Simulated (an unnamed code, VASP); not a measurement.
# Cs2AgBiBr6 in two plane-wave programs

Wanted: the spread between two codes on one cell, functional and k mesh. The cell is taken from a series of VASP runs on this material, whose earlier steps may have relaxed, scaled or displaced it; both programs get it as it stands. Other levels of theory on this material are compared in a session of their own. Valence electrons are named where the data sets of a main pair hold unlike numbers.

Program: the unnamed code. Level of theory: plane waves, with VASP 6.6.1 beside it; band structure at LDA, spin-orbit coupling. Results are calculated unless marked as measured.

### Step 1. The starting structure

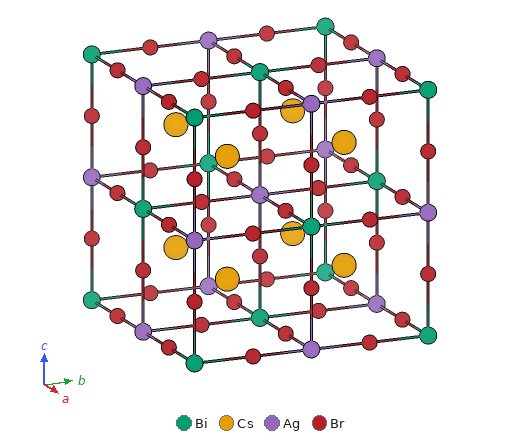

The cell as given, slightly off an axis (bismuth teal, caesium orange, silver purple, bromine red). This picture shows the conventional cell, with its axes. Some periodic images of atoms are drawn too.

### Step 2. The unnamed code: band structure, LDA, spin-orbit coupling

The unnamed code runs on its fully relativistic PAW (standard-fr) files.

The same path points are solved in both programs, so levels can be compared one by one.

input.yaml reads:

```yaml
crystal:
  lattice:
    - [0.0, 5.6161, 5.6161]
    - [5.6161, 0.0, 5.6161]
    - [5.6161, 5.6161, 0.0]
  atoms:
    - { symbol: Bi, position: [0.0, 0.0, 0.0] }
    - { symbol: Cs, position: [0.75, 0.75, 0.75] }
    - { symbol: Cs, position: [0.25, 0.25, 0.25] }
    - { symbol: Ag, position: [0.5, 0.5, 0.5] }
    - { symbol: Br, position: [0.74945, 0.74945, 0.25055] }
    - { symbol: Br, position: [0.25055, 0.25055, 0.74945] }
    - { symbol: Br, position: [0.74945, 0.25055, 0.25055] }
    - { symbol: Br, position: [0.74945, 0.25055, 0.74945] }
    - { symbol: Br, position: [0.25055, 0.74945, 0.74945] }
    - { symbol: Br, position: [0.25055, 0.74945, 0.25055] }
hamiltonian:
  xc: lda
  pseudopotentials: { kind: paw_fr }
magnetization:
  noncollinear: true
  spin_orbit: true
kpoints:
  mp_grid: { grid: [4, 4, 4] }
  band_path:
    path:
      - [0.0, 0.0, 0.0]
      - [0.14286, 0.0, 0.14286]
      - [0.35714, 0.0, 0.35714]
      - [0.5, 0.0, 0.5]
      - [0.5, 0.07143, 0.57143]
      - [0.5, 0.17857, 0.67857]
      - [0.5, 0.25, 0.75]
      - [0.44643, 0.30357, 0.75]
      - [0.41071, 0.33929, 0.75]
      - [0.375, 0.375, 0.75]
      - [0.21429, 0.21429, 0.42857]
      - [0.10714, 0.10714, 0.21429]
      - [0.0, 0.0, 0.0]
      - [0.21429, 0.21429, 0.21429]
      - [0.42857, 0.42857, 0.42857]
      - [0.5, 0.5, 0.5]
      - [0.55357, 0.39286, 0.55357]
      - [0.60714, 0.28571, 0.60714]
      - [0.60714, 0.25, 0.64286]
      - [0.57143, 0.25, 0.67857]
      - [0.51786, 0.25, 0.73214]
      - [0.5, 0.28571, 0.71429]
      - [0.5, 0.35714, 0.64286]
      - [0.5, 0.46429, 0.53571]
      - [0.48214, 0.48214, 0.53571]
      - [0.42857, 0.42857, 0.64286]
      - [0.39286, 0.39286, 0.71429]
      - [0.60714, 0.21429, 0.60714]
      - [0.55357, 0.10714, 0.55357]
      - [0.5, 0.0, 0.5]
    npoints: 1
scf:
  occupations: { method: gaussian, width: 0.03 }
  n_extra_bands: 22
output:
  forces: true
  stress: true
  eigenvalues: true
```

Launch:

```
dft run input.yaml --threads 4 --pin off --max-ram 9216MiB --backend cpu --events-out ev --progress --plain --runs-dir out
```

Numbers of over 12 decimals in the logs are rounded to 6 here.

The program printed:

```text
scf.n_extra_bands = 22 over 94 filled bands (N_el = 94.0): the run solves 116 bands
Engine: dft, aarch64-unknown-linux-gnu
Pseudopotentials: kind: paw_fr
Pseudopotential: Bi, paw_fr, valence charge 15, recommended cutoff 420 eV (normal), Bi.paw#standard-fr
Pseudopotential: Cs, paw_fr, valence charge 9, recommended cutoff 420 eV (normal), Cs.paw#standard-fr
Pseudopotential: Ag, paw_fr, valence charge 19, recommended cutoff 420 eV (normal), Ag.paw#standard-fr
Pseudopotential: Br, paw_fr, valence charge 7, recommended cutoff 420 eV (normal), Br.paw#standard-fr
Functional definition: SPW92
  exchange = slater_x
  correlation = pw_c
non-collinear run that drives no moment, with spin-orbit: no starting moment large enough to seed its density (crystal.atoms[].spin), no starting occupations that ask for one, no magnetisation constraint and no magnetic field, so the semilocal B_xc is pinned to zero
Crystal: 10 atoms, lattice volume = 354.270 Å³
Basis set: ecut = 420 eV, 6879 PW (Γ)
Bands: 116, of which v1, the nominal top of the filled ones, is band 94 counted from 1 (93 counted from 0)
Symmetry: 48 space group operations + 48 with time reversal
Magnetic group: BNS 225.117 (UNI 1619), of the structure as read, at distance tolerance 7.1e-5 Å
k-points: 8 of 64
Projection manifold: j_resolved (fully-relativistic pseudo-atomic orbitals)
Non-local potential: Bi, projectors of the file, l = 0: 2, l = 1: 4, l = 2: 4, l = 3: 4
Non-local potential: Cs, projectors of the file, l = 0: 3, l = 1: 4, l = 2: 4, l = 3: 4
Non-local potential: Ag, projectors of the file, l = 0: 3, l = 1: 4, l = 2: 4, l = 3: 2
Non-local potential: Br, projectors of the file, l = 0: 2, l = 1: 4, l = 2: 4
PAW form: soft (Blöchl's): semilocal exchange-correlation on the pseudo side does not see the compensation charge
PAW frozen core: Bi, regenerated for the run's functional, and the local potential with it (the file was generated under x = pbe(κ = 0.804, μ = 0.219515), c = pbe(β = 0.066725))
PAW frozen core: Cs, regenerated for the run's functional, and the local potential with it (the file was generated under x = pbe(κ = 0.804, μ = 0.219515), c = pbe(β = 0.066725))
PAW frozen core: Ag, regenerated for the run's functional, and the local potential with it (the file was generated under x = pbe(κ = 0.804, μ = 0.219515), c = pbe(β = 0.066725))
PAW frozen core: Br, regenerated for the run's functional, and the local potential with it (the file was generated under x = pbe(κ = 0.804, μ = 0.219515), c = pbe(β = 0.066725))
PAW one-centre angular grid: Bi, 590 points (default); XC on 64 Gauss nodes
PAW one-centre angular grid: Cs, 194 points (default); XC on 64 Gauss nodes
PAW one-centre angular grid: Ag, 590 points (default); XC on 64 Gauss nodes
PAW one-centre angular grid: Br, 110 points (default); XC on 64 Gauss nodes
Initial density: superposition of atomic densities (chi_scale 0.1, normalization cell, long waves kept (reshape's long-wave potential 0.00 eV rms))
Initial wavefunctions: pseudopotential atomic-orbital guess
Functional: x = slater, c = lda
SCF iter   1: F=—  HF=-46782.502501 eV  |F-HF|=—  |Δ(HF+E_count)|=         —  Δρ=2.61e-2  dr2=5.69e0  dr2_m=0.00e0 (ungated)  ethr=3.10e-3  |M|=0.00e0 ∫|m|=0.00e0 μB  |m|>n=0.0e0 m-floor=0.0e0 τ_xc=0.0e0  β_m=0.30  ⟨swp⟩=8.8  Hψ=2334  notcnv=0  defer=54
preconditioner: auto → Resta (q_TF=auto, 2.187 Å⁻¹)  ε∞=3.8  [insulator: Δε(μ)=1.043 eV  Ē_g=9.954 eV  σ=0.030 eV  W_gap=1.00  n_scr=58 (ndim 8)  ℏωp=16.7 eV  f_vac=0.007  D(μ)=0.00/eV (n_scr^D=0)  ε∞_Penn≈3.8]
spin=Noncollinear: Resta preconditioning applied to the charge; magnetization (m_x, m_y, m_z) channels mix plain (no charge-response kernel on spin).
SCF iter   2: F=—  HF=-46781.220148 eV  |F-HF|=—  |Δ(HF+E_count)|=    1.28e0  Δρ=1.53e-2  dr2=2.52e0  dr2_m=0.00e0 (ungated)  ethr=3.10e-3  |M|=0.00e0 ∫|m|=0.00e0 μB  |m|>n=0.0e0 m-floor=0.0e0 τ_xc=0.0e0  β_m=0.54  ⟨swp⟩=3.1  Hψ=841  notcnv=0  defer=132
SCF iter   3: F=—  HF=-46780.138122 eV  |F-HF|=—  |Δ(HF+E_count)|=    1.08e0  Δρ=4.46e-3  dr2=2.61e-1  dr2_m=0.00e0 (ungated)  ethr=2.68e-3  |M|=0.00e0 ∫|m|=0.00e0 μB  |m|>n=0.0e0 m-floor=0.0e0 τ_xc=0.0e0  β_m=0.62  ⟨swp⟩=2.8  Hψ=773  notcnv=0  defer=132
SCF iter   4: F=—  HF=-46780.008797 eV  |F-HF|=—  |Δ(HF+E_count)|=   1.29e-1  Δρ=2.05e-3  dr2=3.39e-2  dr2_m=0.00e0 (ungated)  ethr=2.78e-4  |M|=0.00e0 ∫|m|=0.00e0 μB  |m|>n=0.0e0 m-floor=0.0e0 τ_xc=0.0e0  β_m=0.79  ⟨swp⟩=3.6  Hψ=802  notcnv=0  defer=126
SCF iter   5: F=—  HF=-46779.995546 eV  |F-HF|=—  |Δ(HF+E_count)|=   1.33e-2  Δρ=6.34e-4  dr2=1.82e-3  dr2_m=0.00e0 (ungated)  ethr=3.61e-5  |M|=0.00e0 ∫|m|=0.00e0 μB  |m|>n=0.0e0 m-floor=0.0e0 τ_xc=0.0e0  β_m=0.84  ⟨swp⟩=2.1  Hψ=725  notcnv=0  defer=126
SCF iter   6: F=—  HF=-46779.995464 eV  |F-HF|=—  |Δ(HF+E_count)|=   8.19e-5  Δρ=1.34e-4  dr2=1.30e-4  dr2_m=0.00e0 (ungated)  ethr=1.93e-6  |M|=0.00e0 ∫|m|=0.00e0 μB  |m|>n=0.0e0 m-floor=0.0e0 τ_xc=0.0e0  β_m=0.85  ⟨swp⟩=2.4  Hψ=765  notcnv=0  defer=126
SCF iter   7: F=—  HF=-46779.995486 eV  |F-HF|=—  |Δ(HF+E_count)|=   2.13e-5  Δρ=4.73e-5  dr2=6.98e-6  dr2_m=0.00e0 (ungated)  ethr=1.38e-7  |M|=0.00e0 ∫|m|=0.00e0 μB  |m|>n=0.0e0 m-floor=0.0e0 τ_xc=0.0e0  β_m=0.84  ⟨swp⟩=2.0  Hψ=670  notcnv=0  defer=126
SCF iter   8: F=—  HF=-46779.995403 eV  |F-HF|=—  |Δ(HF+E_count)|=   8.24e-5  Δρ=7.72e-6  dr2=1.56e-7  dr2_m=0.00e0 (ungated)  ethr=7.43e-9  |M|=0.00e0 ∫|m|=0.00e0 μB  |m|>n=0.0e0 m-floor=0.0e0 τ_xc=0.0e0  β_m=0.92  ⟨swp⟩=2.0  Hψ=769  notcnv=0  defer=126
SCF iter   9: F=-46779.995403 eV  HF=-46779.995403 eV  |F-HF|=1.22e-9  |Δ(HF+E_count)|=   1.89e-7  Δρ=9.92e-7  dr2=3.22e-9  dr2_m=0.00e0 (ungated)  ethr=1.06e-10  |M|=0.00e0 ∫|m|=0.00e0 μB  |m|>n=0.0e0 m-floor=0.0e0 τ_xc=0.0e0  ⟨swp⟩=17.2  Hψ=2829  notcnv=0
SCF 1 converged in 9 iterations: F = -46779.995403 eV  dr2 = 3.22e-9
  greatest PAW one-centre occupation: 1.002 electrons in one spin orbital (limit 2), on the Ag atom at site 3 (counted from 0), in its partial waves of l = 0
NSCF: frozen V_eff on 30 k-points
SCF converged after 9 iterations
Magnetization: |M| = 0.0000 μB,  M = (+0.0000, +0.0000, +0.0000) μB
Absolute magnetization: 0.0000 μB (∫|m|)
  site 0: m = (+0.0000, +0.0000, +0.0000) μB, |m| = 0.0000 μB  (R = 1.16 Å)
  site 1: m = (+0.0000, +0.0000, +0.0000) μB, |m| = 0.0000 μB  (R = 1.64 Å)
  site 2: m = (+0.0000, +0.0000, +0.0000) μB, |m| = 0.0000 μB  (R = 1.64 Å)
  site 3: m = (+0.0000, +0.0000, +0.0000) μB, |m| = 0.0000 μB  (R = 1.16 Å)
  site 4: m = (+0.0000, +0.0000, +0.0000) μB, |m| = 0.0000 μB  (R = 1.16 Å)
  site 5: m = (+0.0000, +0.0000, +0.0000) μB, |m| = 0.0000 μB  (R = 1.16 Å)
  site 6: m = (+0.0000, +0.0000, +0.0000) μB, |m| = 0.0000 μB  (R = 1.16 Å)
  site 7: m = (+0.0000, +0.0000, +0.0000) μB, |m| = 0.0000 μB  (R = 1.16 Å)
  site 8: m = (+0.0000, +0.0000, +0.0000) μB, |m| = 0.0000 μB  (R = 1.16 Å)
  site 9: m = (+0.0000, +0.0000, +0.0000) μB, |m| = 0.0000 μB  (R = 1.16 Å)
Free energy (F): -46779.995403 eV
Harris-Foulkes:  -46779.995403 eV  (|F-HF|=1.22e-9)
Internal energy: -46779.995403 eV  (E = F + TS)
E sigma→0 (E₀):  -46779.995403 eV
Fermi energy:    4.575624 eV
--- Per-component energies (eV) ---
  E_band       = -826.758177
  E_kinetic    = 1918.946481
  E_local      = -8334.741955  (includes V_loc(G=0)·N_el)
  E_nonlocal   = 1150.905841
  E_hartree    = 3262.581677
  E_xc         = -2246.656576
  E_vxc        = -1260.828090  (∫ρ·V_xc dr)
  E_paw        = -36947.601724  (= ΣΔE_a)
  E_vpaw       = -826.203837  (= ΣTr[D̂ρ^β])
  E_aug_tail   = -0.000164  (compensation charges beyond the density's cutoff)
  E_ewald      = -5585.968359
  E_core_change = 2.539375  (= ΣΔE_core)
  E_smearing   = -0.000000  (= −TS)
  E_closure    = -0.000000  (closes the sum)
  Σ components = -46779.995403   (vs F -46779.995403, Δ=0.00e0)
--- Forces (eV/Å), atoms counted from 1 ---
  atom   1  Bi     0.00000000     0.00000000    -0.00000000
  atom   2  Cs     0.00000000     0.00000000     0.00000000
  atom   3  Cs    -0.00000000    -0.00000000     0.00000000
  atom   4  Ag     0.00000000     0.00000000     0.00000000
  atom   5  Br     0.00000000    -0.00000000    -0.40465420
  atom   6  Br    -0.00000000    -0.00000000     0.40465420
  atom   7  Br     0.40465420    -0.00000000    -0.00000000
  atom   8  Br    -0.00000000    -0.40465420     0.00000000
  atom   9  Br    -0.40465420     0.00000000    -0.00000000
  atom  10  Br     0.00000000     0.40465420    -0.00000000
  max |Σ_I F_I| component: 1.84e-16 eV/Å
--- Stress (GPa, compression-positive) ---
       -1.385578      -0.000000       0.000000
       -0.000000      -1.385578      -0.000000
       -0.000000      -0.000000      -1.385578
  P = ⅓ Tr σ = -1.3856 GPa (-13.856 kbar)
--- Band table (eV; the first three rows and the last of 8) ---
  k-point 0: bands = [... 90 lower, 3.4395, 3.4395, 3.4395, 3.4395, 5.2384, 5.2384, 6.7183, 6.7183, ... 18 higher]
  k-point 1: bands = [... 90 lower, 2.8975, 2.8975, 3.1606, 3.1606, 5.3623, 5.3623, 6.8255, 6.8255, ... 18 higher]
  k-point 2: bands = [... 90 lower, 2.8356, 2.8356, 3.0036, 3.0036, 5.0278, 5.0278, 7.3035, 7.3035, ... 18 higher]
  k-point 7: bands = [... 90 lower, 2.8238, 2.8238, 4.0226, 4.0226, 5.8731, 5.8731, 7.1254, 7.1254, ... 18 higher]
```

The job ended after 2.4 min (4 threads of Arm Neoverse V1, shared host; peak memory 2.8 GiB).

[end of part 1 of 2]

[Lines on the potential files, build, host, timing and source positions are cut from VASP's logs without a mark.]

[Logs are printed without paths, hosts, clocks, repeated set-up lines and the standing remarks that a program may print on its own settings, such as how far it seeks lower states.]

[Hosts, paths, dates, database ids (printed as entryN), source tags and the programs' standing remarks are cut or masked in the printed files.]
